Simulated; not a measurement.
# Phonon branches of RbCl

RbCl in the cubic space group Fm3̄m, a = 6.374 Å. The plot shows phonons computed with LDA in Quantum ESPRESSO and phonopy from the forces in 3 × 3 × 3 supercells with displaced atoms (a plane-wave cutoff of 544 eV and 6 × 6 × 6 k-points for the unit cell), at the computed lattice constants. The density of states is smoothed a little.

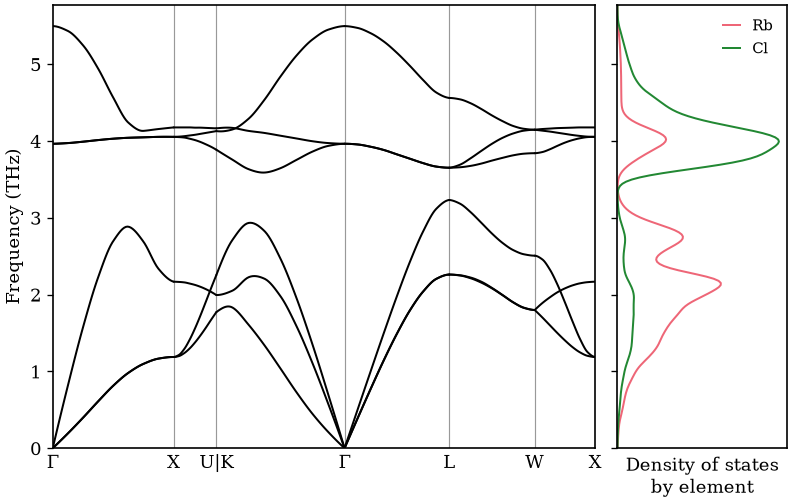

**What is the highest frequency on the path, in THz and in meV?** 5.50 THz, which is 22.7 meV.

**Which of the acoustic branches coincide along a line from Γ?** Along Γ–X, for example, the two lowest branches coincide: they are the transverse acoustic pair, which reaches 1.19 THz at X.

**What is the widest gap in the spectrum on these lines?** It runs from 3.23 to 3.59 THz, with three branches below it.

**What do the slopes of the acoustic branches at Γ tell?** The slopes of the acoustic branches next to Γ give speeds of sound towards X of 1.0 km/s for the two transverse waves and 4.1 km/s for the longitudinal one.

Close to Γ the long-range electric field of the longitudinal optical vibrations matters: towards X the highest mode starts at 5.50 THz, while without that field no zone-centre mode would lie above 3.96 THz.

Measured cost of this study's runs, whether or not they are used above (LDA, RbCl, cutoff 40 Ry), on shared hosts:

| program | run | atoms | k-mesh | supercell | hardware | wall time |
| --- | --- | --- | --- | --- | --- | --- |
| Quantum ESPRESSO's pw.x | SCF | 2 | 6×6×6 | – | 8 MPI ranks of Arm Neoverse V2 | 1.9 s |
| Quantum ESPRESSO's pw.x | cell relaxation | 2 | 6×6×6 | – | 8 MPI ranks of Arm Neoverse V2 | 10 s |
| Quantum ESPRESSO's pw.x | SCF | 2 | 8×8×8 | – | 8 MPI ranks of Arm Neoverse V2 | 2.7 s |
| Quantum ESPRESSO's ph.x | phonons by linear response | 2 | 8×8×8 | – | 8 MPI ranks of Arm Neoverse V2 | 45 s |
| Quantum ESPRESSO's pw.x | SCF | 54 in the unit cell | 2×2×2 | 3×3×3 | 4 MPI ranks of Arm Neoverse V2 | 29 min |

Each time is that of one step. Some steps read the files of earlier runs, which need not all be listed here.

[This study's Quantum ESPRESSO runs used version 7.5.]
